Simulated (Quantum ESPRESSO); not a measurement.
# ZrFe2: orders under uniaxial strain, part 2 of 2

How does uniaxial strain change the magnetic state of ZrFe2?

Quantum ESPRESSO 7.5; PBE; plane waves with GBRV 1.5 PBE potentials, no spin-orbit coupling.

So far: The structure; Factor along z 0.94, ferro ++++; Factor along z 0.94, antiferro ++--; Factor along z 0.94, no spin polarisation.

**5. Factor along z 1.06, ferro ++++**

The input, pw.in:

```
&CONTROL
  calculation = 'scf'
  prefix = 'pwscf'
  outdir = './tmp'
  pseudo_dir = './pseudo'
  disk_io = 'nowf'
  tprnfor = .true.
  tstress = .true.
/
&SYSTEM
  ibrav = 0
  celldm(1) = 8
  nat = 6
  ntyp = 2
  ecutwfc = 40
  ecutrho = 400
  nbnd = 62
  occupations = 'smearing'
  smearing = 'fd'
  degauss = 0.00734986
  nspin = 2
  starting_magnetization(1) = 0
  starting_magnetization(2) = 0.175
/
&ELECTRONS
  conv_thr = 1.2d-08
  electron_maxstep = 150
  mixing_beta = 0.3
/
ATOMIC_SPECIES
Zr     91.2240 zr_pbe_v1.uspp.F.UPF
Fe     55.8450 fe_pbe_v1.5.uspp.F.UPF
CELL_PARAMETERS alat
   0.0000000000000    0.8370305653264    0.8872523992460
   0.8370305653264    0.0000000000000    0.8872523992460
   0.8370305653264    0.8370305653264    0.0000000000000
ATOMIC_POSITIONS crystal
Zr      0.0000000000    0.0000000000    0.0000000000
Zr      0.2500000000    0.2500000000    0.2500000000
Fe      0.6250000000    0.6250000000    0.6250000000
Fe      0.1250000000    0.6250000000    0.6250000000
Fe      0.6250000000    0.6250000000    0.1250000000
Fe      0.6250000000    0.1250000000    0.6250000000
K_POINTS automatic
4 4 4 0 0 0
```

Run with:

```console
OMP_NUM_THREADS=1 mpirun -n 2 pw.x -nk 2 -in pw.in > pw.out
```

What it wrote:

```text
     [... lines left out ...]
Program PWSCF v.7.5 starts
     [... lines left out ...]
     number of atoms/cell      =            6
     [... lines left out ...]
     number of electrons       =        88.00
     number of Kohn-Sham states=           62
     kinetic-energy cutoff     =      40.0000  Ry
     charge density cutoff     =     400.0000  Ry
     scf convergence threshold =      1.2E-08
     [... lines left out ...]
     16 Sym. Ops., with inversion, found ( 8 have fractional translation)
     [... lines left out ...]
     number of k points=    13  Fermi-Dirac smearing, width (Ry)=  0.0073
     [... lines left out ...]
     iteration # 14     ecut=    40.00 Ry     beta= 0.30
     [... lines left out ...]
     Magnetic moment per site  (integrated on atomic sphere of radius R)
     atom   1 (R=0.288)  charge=  9.7464  magn= -0.5475
     atom   2 (R=0.288)  charge=  9.7464  magn= -0.5475
     atom   3 (R=0.244)  charge= 14.4089  magn=  2.1702
     atom   4 (R=0.244)  charge= 14.4089  magn=  2.1702
     atom   5 (R=0.244)  charge= 14.4089  magn=  2.1702
     atom   6 (R=0.244)  charge= 14.4089  magn=  2.1702
     [... lines left out ...]
     the Fermi energy is    15.7061 ev
!    total energy              =   -1199.80473024 Ry
     estimated scf accuracy    <       0.00000001 Ry
     smearing contrib. (-TS)   =      -0.01165598 Ry
     [... lines left out ...]
     total magnetization       =     6.68 Bohr mag/cell
     absolute magnetization    =    10.80 Bohr mag/cell
     convergence has been achieved in  14 iterations
     [... lines left out ...]
     Total force =     0.000000     Total SCF correction =     0.000000
     [... lines left out ...]
          total   stress  (Ry/bohr**3)                   (kbar)     P=      -96.54
     [... lines left out ...]
```

It took 68 s on 2 MPI ranks of Arm Neoverse V2, shared host; peak memory 0.54 GiB.

Numbers from this step:

| Property | Result |
| --- | --- |
| smearing term TS | 0.1586 eV |
| pressure | -9.654 GPa |
| magnetization | 6.677 μB |
| absolute magnetization | 10.80 μB |
| final state | ferrimagnetic |
| largest moment | 2.170 μB |

**6. Trends**

The runs not shown differ from these in the moved quantity alone.

Ferrimagnetic means that a moment over 0.15 μB on a transition or rare-earth metal, induced ones included, opposes the net moment. States, by row:

```
c axis     ferro ++++     antiferro ++--  no spin polarisation
  0.94  ferrimagnetic  antiferromagnetic          non-magnetic
  0.97  ferrimagnetic  antiferromagnetic          non-magnetic
     1  ferrimagnetic  antiferromagnetic          non-magnetic
  1.03  ferrimagnetic  antiferromagnetic          non-magnetic
  1.06  ferrimagnetic  antiferromagnetic          non-magnetic
```

Table of largest site moment by c axis:

```
c axis (factor)  ferro ++++ (μB)  antiferro ++-- (μB)
         0.9400             1.78                 1.06
         0.9700             1.89                 1.18
         1.0000             2.02                 1.31
         1.0300             2.11                 1.42
         1.0600             2.17                 1.53
```

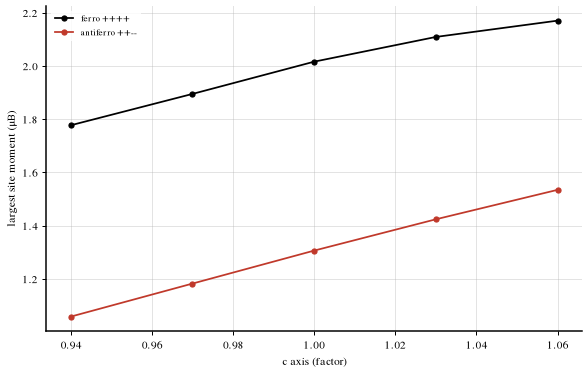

Largest site moment against c axis.

Energy less that of the parallel start against c axis; values in meV a seeded atom:

```
c axis (factor)  antiferro ++--  no spin polarisation
         0.9400             119                   152
         0.9700             145                   188
         1.0000             171                   227
         1.0300             196                   265
         1.0600             216                   301
```

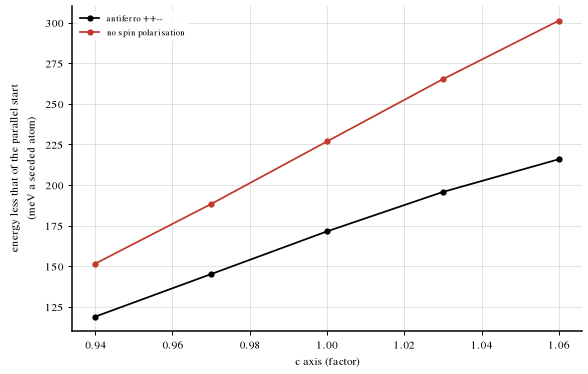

Energy less that of the parallel start against c axis.

Table of energy over the lowest by c axis; values in meV an atom:

```
c axis (factor)  ferro ++++  antiferro ++--  no spin polarisation
         0.9400        19.8            99.1                   121
         0.9700       0.713            97.5                   126
         1.0000           0             114                   151
         1.0300        15.9             146                   193
         1.0600        46.9             191                   248
```

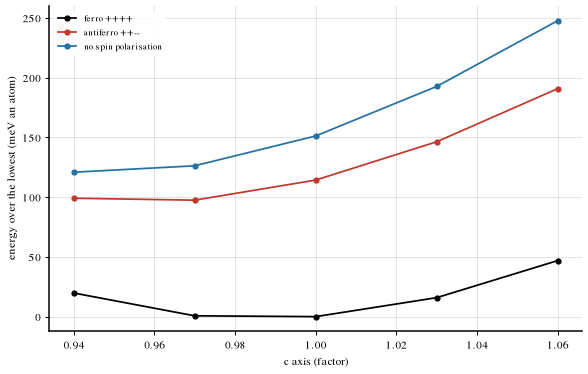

Energy over the lowest against c axis.

**7. Outcome**

```
moment, parallel start       : 1.78 to 2.17 μB
states met from these starts : antiferromagnetic and ferrimagnetic
```

The moment of the parallel start goes from 1.78 μB at 0.94 to 2.17 μB at 1.06. The net moment of the cell goes from 5.76 to 6.68 μB. The radius of the spheres follows the nearest distance, so part of the change of the site moments is the spheres'. The largest moment of the start antiferro ++-- lies between 1.06 and 1.53 μB. The start antiferro ++-- lies over the parallel one at every finished point, by 119 to 216 meV a seeded atom. Energies are free energies at an electronic temperature of 1160 K, which lowers moments and differences where the moments are itinerant.

[Logs and program files are shortened in this print: banners, set-up blocks, solver, clock and traceback lines can be left out without a mark of their own.]

[Logs are printed without paths, hosts, clocks, repeated set-up lines and the standing remarks that a program may print on its own settings, such as how far it seeks lower states.]

[Hosts, paths, dates, database ids (printed as entryN), source tags and the programs' standing remarks are cut or masked in the printed files.]

[Where a cell is said to come from a database of computed structures, the database is the Materials Project.]
